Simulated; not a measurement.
**Geometry relaxation, with input and output: MoS₂ (part 1 of 2)**

- system: MoS₂ (R-3m, 3 atoms in the cell)
- method: DFT PBE, scalar-relativistic, plane waves, PAW, spin-polarised

The structure derives from an entry of the Crystallography Open Database.

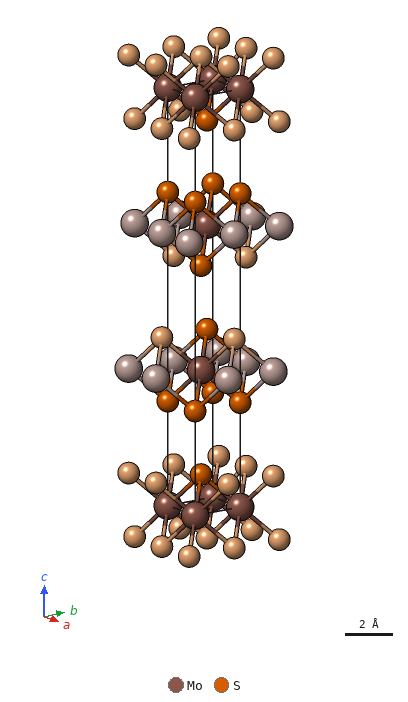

The input geometry (ball-and-stick view of the cell 3 times as large as that of the calculation, set on its symmetry axes, seen slightly off an axis; neighbours outside the cell are drawn fainter). An atom can appear more than once, as a periodic image. Near neighbours in the periodic cell (some may lie outside the picture): Mo has 6 S at 2.39 Å; S has 3 Mo at 2.39 Å.

Input file
```yaml
crystal:
  lattice:
    - [1.5855002912, 0.9153890199, 6.1149982466]
    - [-1.5855002912, 0.9153890199, 6.1149982466]
    - [0.0, -1.8307780399, 6.1149982466]
  atoms:
    - { symbol: Mo, position: [0.0, 0.0, 0.0], spin: 0.05 }
    - { symbol: S, position: [0.75, 0.75, 0.75] }
    - { symbol: S, position: [0.25, 0.25, 0.25] }
basis:
  ecutwfc: 420
  ecutrho_ratio: 4
kpoints:
  mp_grid: { grid: [8, 8, 8] }
hamiltonian:
  xc: pbe
scf:
  occupations: { method: gaussian, width: 0.05 }
  lower_state_search: "off"
output:
  forces: true
  stress: true
  eigenvalues: true
  populations: true
magnetization:
  spin_polarized: true
relax:
  f_tol: 0.015
  max_steps: 40
  cell: { stress_tol: 0.15, fix: [volume] }
checkpoint:
  read: start.run
  write: ck
  compress: false
  write_wavefunctions: false
  write_every: 100000
```

Launch command:
```bash
dft run input.yaml --threads 4 --pin off --max-ram 8192MiB --backend cpu --events-out ev --progress --plain --runs-dir out
```

What the program printed
```
Warning: checkpoint.read: spin seed differs: saved f585175c40f3…, current f586ef76afa8…; the loaded state replaces the seed-built initial guess (but the starting_ns of a DFT+U solve that opens without the state's occupation matrices), so the run may converge into the producing seed's basin, or, where the symmetry group that follows from this deck's starting moments and starting_ns does not hold the saved magnetisation, lose that magnetisation at its first build. Where atoms have moved since the state was saved, this difference can also decide whether moments are moved with them. A self-consistent run of this deck without the state starts from its starting moments and, under a DFT+U term, its starting_ns
basis.fft_grid_basis auto: the FFT boxes are laid along the combinations [[1, 0, -1], [0, 1, -1], [0, 0, 1]] of the cell's own vectors, 3.171, 3.171 and 6.383 Å long. The dense box has 24×24×45 points. Along the cell's own vectors, as sized, it would have 45×45×45, 3.52 times as many. Of the 12 symmetry operations that the crystal satisfies within crystal.symmetry.tolerance (time reversal apart; of a slab, those that keep its plane) the dense box along the cell's own vectors carries 12, and the one as laid loses 8 of those. basis.fft_grid_basis: typed keeps the cell's own vectors: state it where this run's energies or levels are differenced outside the engine with another run's, or held beside a run that keeps those vectors.
Engine: dft, aarch64-unknown-linux-gnu
Pseudopotentials: kind: paw
Pseudopotential: Mo, paw, valence charge 14, recommended cutoff 420 eV (normal), Mo.paw
Pseudopotential: S, paw, valence charge 6, recommended cutoff 420 eV (normal), S.paw
Functional definition: PBE
  parameter kappa = 0.804
  parameter beta = 0.06672455060314922
  exchange = pbe_x(kappa = kappa, mu = beta*pi^2/3)
  correlation = pbe_c(beta = beta)
Crystal: 3 atoms, lattice volume = 53.250 Å³
Basis set: ecut = 420 eV, 1023 PW (Γ), FFT grids on a1−a3, a2−a3, a3, exchange–correlation on 48×48×90 points (8 copies of the dense FFT grid, shifted against one another)
Bands: 18, of which v1, the nominal top of the filled ones, is band 13 counted from 1 (12 counted from 0)
Symmetry: 12 space group operations
Space group: R-3m (ITA 166), of the structure as read, at distance tolerance 3.8e-5 Å
Magnetic group: BNS 166.97 (UNI 1327), of the structure as read, at distance tolerance 3.8e-5 Å
k-points: 65 of 512
Non-local potential: Mo, projectors of the file, l = 0: 3, l = 1: 2, l = 2: 2, l = 3: 1
Non-local potential: S, projectors of the file, l = 0: 2, l = 1: 2, l = 2: 2
PAW form: soft (Blöchl's): semilocal exchange-correlation on the pseudo side does not see the compensation charge
PAW one-centre angular grid: Mo, 590 points (default); XC on 64 Gauss nodes
PAW one-centre angular grid: S, 110 points (default); XC on 64 Gauss nodes
Initial density: read from a saved state, or passed on in memory by an earlier SCF of this step, an earlier step, the calling program or the single point that the run made first
Stability of the state it starts from, as read at its close in the collinear treatment: not read negative (Ritz values of 1 − χ₀K, real part plus size of imaginary part, from 0.81 to 0.92, by its mixing steps under the symmetry group of the SCF that read it); its run was given moments
Starting moments: Σ|m| = 0.05 μB on 1 of 3 sites; this step starts from the density that it was given
Initial wavefunctions: pseudopotential atomic-orbital guess
Functional: x = pbe(κ = 0.804, μ = 0.2195149727645171), c = pbe(β = 0.06672455060314922)
iter 1 solved again at ethr=3.63e-7 eV; its pass at ethr=3.10e-3 eV (dr2=9.45e-5 eV) is discarded
SCF iter   1: F=—  HF=-6761.887101 eV  |F-HF|=—  |Δ(HF+E_count)|=         —  Δρ=5.68e-7 (↑5.68e-7 ↓5.06e-7)  dr2=2.22e-9  dr2_m=5.76e-12  M=0.000 μB ∫|m|=0.000 μB  β_m=0.30  ethr=3.63e-7  ⟨swp⟩=3.2  Hψ=19170  notcnv=0
eigensolver tolerance schedule: the retry pair's looser diagonalisation over-reported the residual by 42543.43 of it (diagonalisation noise at an unbounded share of the residual, at the tolerance the schedule requests for it); recorded, not acted on — ethr = c·dr2/N_el stays at c = 1.0e-1
preconditioner: auto → Kerker (q_TF=auto, 2.421 Å⁻¹)  [metal: Δε(μ)=0.046 eV  Ē_g=9.045 eV  σ=0.050 eV  W_gap=0.48  n_scr=16 (ndim 8)  ℏωp=21.6 eV  f_vac=0.015  D(μ)=1.63/eV (n_scr^D=10)]
spin=Collinear: Kerker preconditioning applied to the charge; magnetization (m = ρ↑ − ρ↓) channel mixes plain (no charge-response kernel on spin).
SCF iter   2: F=-6761.887101 eV  HF=-6761.887101 eV  |F-HF|=1.36e-10  |Δ(HF+E_count)|=   5.02e-8  Δρ=3.68e-7 (↑3.68e-7 ↓3.07e-7)  dr2=3.47e-10  dr2_m=3.38e-12  M=0.000 μB ∫|m|=0.000 μB  ethr=8.54e-12  ⟨swp⟩=6.9  Hψ=10467  notcnv=0
WARN: the starting moments were not kept: the SCF closed with an absolute magnetisation of 1.8e-6 μB, where they sum to 0.05 μB in size (1 site). That is at most 0.1 of that sum. Measured as dr2_m measures the in/out step, that magnetisation stands 6.4e-13 eV from none, at or under the dr2_threshold of 1.0e-7 eV: it is no larger than a step whose dr2_m would equal this threshold. The system may hold no moment; this SCF shows only that its start led to no more than that. This SCF took its magnetisation from a saved state (the deck's checkpoint.read, a session's seed or a resume), or from the single point or search that the run made first, and not from the starting moments. Where the run's atoms have moved since that state, how it is taken is a key of its own (checkpoint.density_extrapolation: follow_atoms, where typed, takes the whole of its magnetisation to them with its atoms, but for some exceptions; the density_extrapolation keyword of a session's seed is the same key). To be rid of a resumed run's state, run its deck in a fresh run directory. To be rid of the state of a single point that the run made first, give starting moments in the input or, where a deck that gives them still makes one, type scf.lower_state_search: off. To try another start, run it without that state.
SCF 1 converged in 2 iterations: F = -6761.887101 eV  dr2 = 3.47e-10
  greatest PAW one-centre occupation: 0.998 electrons in one spin orbital (limit 2), on the Mo atom at site 0 (counted from 0), in its partial waves of l = 0
relax step   1: F+E_penalty+E_count = -6761.88710066 eV  Δ(F+E_penalty+E_count) = +0.000e0 eV  max|allowed force component| = 9.950e-1 eV/Å  Δτ_max = 0.0000 Å  P = +7.966 GPa  Ω = 53.250 Å³  fix = [volume]  reactions: volume +7.966 GPa  (2 SCF iters, dr2 threshold 1.00e-7 eV, accepted)
Initial density: handed on by an earlier stage of this run
Initial wavefunctions: those handed on with the density
iter 1 solved again at ethr=1.44e-4 eV; its pass at ethr=3.10e-3 eV (dr2=3.73e-2 eV) is discarded
SCF iter   1: F=—  HF=-6761.947826 eV  |F-HF|=—  |Δ(HF+E_count)|=         —  Δρ=2.84e-3 (↑2.84e-3 ↓2.84e-3)  dr2=3.35e-2  dr2_m=2.42e-10  M=0.000 μB ∫|m|=0.000 μB  β_m=0.30  ethr=1.44e-4  ⟨swp⟩=1.0  Hψ=13384  notcnv=0
preconditioner: auto → Kerker (q_TF=auto, 2.421 Å⁻¹)  [metal: Δε(μ)=0.017 eV  Ē_g=8.797 eV  σ=0.050 eV  W_gap=0.19  n_scr=16 (ndim 8)  ℏωp=21.6 eV  f_vac=0.007  D(μ)=1.67/eV (n_scr^D=10)]
spin=Collinear: Kerker preconditioning applied to the charge; magnetization (m = ρ↑ − ρ↓) channel mixes plain (no charge-response kernel on spin).
SCF iter   2: F=—  HF=-6761.944712 eV  |F-HF|=—  |Δ(HF+E_count)|=   3.11e-3  Δρ=1.73e-3 (↑1.73e-3 ↓1.73e-3)  dr2=9.53e-3  dr2_m=1.40e-10  M=0.000 μB ∫|m|=0.000 μB  β_m=0.46  ethr=1.29e-4  ⟨swp⟩=1.0  Hψ=2340  notcnv=0
SCF iter   3: F=—  HF=-6761.943244 eV  |F-HF|=—  |Δ(HF+E_count)|=   1.47e-3  Δρ=7.28e-4 (↑7.27e-4 ↓7.28e-4)  dr2=1.60e-3  dr2_m=2.89e-11  M=0.000 μB ∫|m|=0.000 μB  β_m=0.62  ethr=3.67e-5  ⟨swp⟩=1.0  Hψ=2340  notcnv=0
SCF iter   4: F=—  HF=-6761.942916 eV  |F-HF|=—  |Δ(HF+E_count)|=   3.28e-4  Δρ=1.49e-4 (↑1.49e-4 ↓1.49e-4)  dr2=6.71e-5  dr2_m=4.47e-13  M=0.000 μB ∫|m|=0.000 μB  β_m=0.81  ethr=6.14e-6  ⟨swp⟩=2.4  Hψ=3506  notcnv=0
SCF iter   5: F=—  HF=-6761.942917 eV  |F-HF|=—  |Δ(HF+E_count)|=   9.88e-7  Δρ=4.76e-5 (↑4.76e-5 ↓4.76e-5)  dr2=1.15e-5  dr2_m=1.17e-13  M=0.000 μB ∫|m|=0.000 μB  β_m=0.91  ethr=2.58e-7  ⟨swp⟩=2.2  Hψ=3436  notcnv=0
SCF iter   6: F=—  HF=-6761.942918 eV  |F-HF|=—  |Δ(HF+E_count)|=   1.28e-6  Δρ=1.13e-5 (↑1.13e-5 ↓1.13e-5)  dr2=7.40e-7  dr2_m=1.15e-14  M=0.000 μB ∫|m|=0.000 μB  β_m=0.95  ethr=4.41e-8  ⟨swp⟩=1.5  Hψ=2727  notcnv=0
SCF iter   7: F=-6761.942918 eV  HF=-6761.942918 eV  |F-HF|=3.07e-10  |Δ(HF+E_count)|=   2.89e-7  Δρ=4.47e-6 (↑4.47e-6 ↓4.47e-6)  dr2=8.44e-8  dr2_m=2.41e-15  M=-0.000 μB ∫|m|=0.000 μB  ethr=1.15e-9  ⟨swp⟩=5.4  Hψ=9656  notcnv=0
the starting moments were not kept: the SCF closed with an absolute magnetisation of 3.7e-8 μB, where they sum to 0.05 μB in size (1 site). That is at most 0.1 of that sum. Measured as dr2_m measures the in/out step, that magnetisation stands 1.5e-16 eV from none, at or under the dr2_threshold of 3.0e-7 eV: it is no larger than a step whose dr2_m would equal this threshold.
SCF 2 converged in 7 iterations: F = -6761.942918 eV  dr2 = 8.44e-8
relax step   2: F+E_penalty+E_count = -6761.94291850 eV  Δ(F+E_penalty+E_count) = -5.582e-2 eV  max|allowed force component| = 2.155e-1 eV/Å  Δτ_max = 0.0726 Å  P = +0.769 GPa  Ω = 53.250 Å³  energy of the carried Pulay correction = +1.005e-16 eV  fix = [volume]  reactions: volume +0.769 GPa  (7 SCF iters, dr2 threshold 3.00e-7 eV, accepted)
iter 1 solved again at ethr=2.58e-6 eV; its pass at ethr=3.10e-3 eV (dr2=6.71e-4 eV) is discarded
SCF iter   1: F=—  HF=-6761.945984 eV  |F-HF|=—  |Δ(HF+E_count)|=         —  Δρ=4.54e-4 (↑4.54e-4 ↓4.54e-4)  dr2=7.21e-4  dr2_m=8.34e-11  M=-0.000 μB ∫|m|=0.000 μB  β_m=0.30  ethr=2.58e-6  ⟨swp⟩=2.1  Hψ=12778  notcnv=0
preconditioner: auto → Kerker (q_TF=auto, 2.421 Å⁻¹)  [metal: Δε(μ)=0.028 eV  Ē_g=8.821 eV  σ=0.050 eV  W_gap=0.31  n_scr=16 (ndim 8)  ℏωp=21.6 eV  f_vac=0.009  D(μ)=1.42/eV (n_scr^D=4)]
spin=Collinear: Kerker preconditioning applied to the charge; magnetization (m = ρ↑ − ρ↓) channel mixes plain (no charge-response kernel on spin).
SCF iter   2: F=—  HF=-6761.945918 eV  |F-HF|=—  |Δ(HF+E_count)|=   6.63e-5  Δρ=2.94e-4 (↑2.94e-4 ↓2.94e-4)  dr2=2.31e-4  dr2_m=4.86e-11  M=-0.000 μB ∫|m|=0.000 μB  β_m=0.49  ethr=2.58e-6  ⟨swp⟩=1.0  Hψ=2340  notcnv=0
SCF iter   3: F=—  HF=-6761.945879 eV  |F-HF|=—  |Δ(HF+E_count)|=   3.90e-5  Δρ=1.15e-4 (↑1.15e-4 ↓1.15e-4)  dr2=4.45e-5  dr2_m=7.97e-12  M=-0.000 μB ∫|m|=0.000 μB  β_m=0.59  ethr=8.89e-7  ⟨swp⟩=1.0  Hψ=2340  notcnv=0
SCF iter   4: F=—  HF=-6761.945871 eV  |F-HF|=—  |Δ(HF+E_count)|=   8.25e-6  Δρ=2.84e-5 (↑2.84e-5 ↓2.84e-5)  dr2=2.14e-6  dr2_m=5.39e-14  M=-0.000 μB ∫|m|=0.000 μB  β_m=0.80  ethr=1.71e-7  ⟨swp⟩=1.7  Hψ=2702  notcnv=0
SCF iter   5: F=—  HF=-6761.945870 eV  |F-HF|=—  |Δ(HF+E_count)|=   1.23e-7  Δρ=1.09e-5 (↑1.09e-5 ↓1.09e-5)  dr2=6.26e-7  dr2_m=2.60e-14  M=0.000 μB ∫|m|=0.000 μB  β_m=0.88  ethr=8.22e-9  ⟨swp⟩=2.0  Hψ=3346  notcnv=0
SCF iter   6: F=-6761.945870 eV  HF=-6761.945870 eV  |F-HF|=1.42e-8  |Δ(HF+E_count)|=   5.79e-9  Δρ=2.62e-6 (↑2.62e-6 ↓2.62e-6)  dr2=4.26e-8  dr2_m=5.14e-16  M=0.000 μB ∫|m|=0.000 μB  ethr=1.15e-9  ⟨swp⟩=4.7  Hψ=7988  notcnv=0
the starting moments were not kept: the SCF closed with an absolute magnetisation of 2.7e-8 μB, where they sum to 0.05 μB in size (1 site). That is at most 0.1 of that sum. Measured as dr2_m measures the in/out step, that magnetisation stands 9.6e-17 eV from none, at or under the dr2_threshold of 3.0e-7 eV: it is no larger than a step whose dr2_m would equal this threshold.
SCF 3 converged in 6 iterations: F = -6761.945870 eV  dr2 = 4.26e-8
```

Time and hardware: the PBE fixed-volume relaxation behind this (3 atoms in its input) needed 5.6 s of wall time on 4 threads of Arm Neoverse V2, with a peak memory of 0.43 GiB. The host was shared, and the program was a development build.
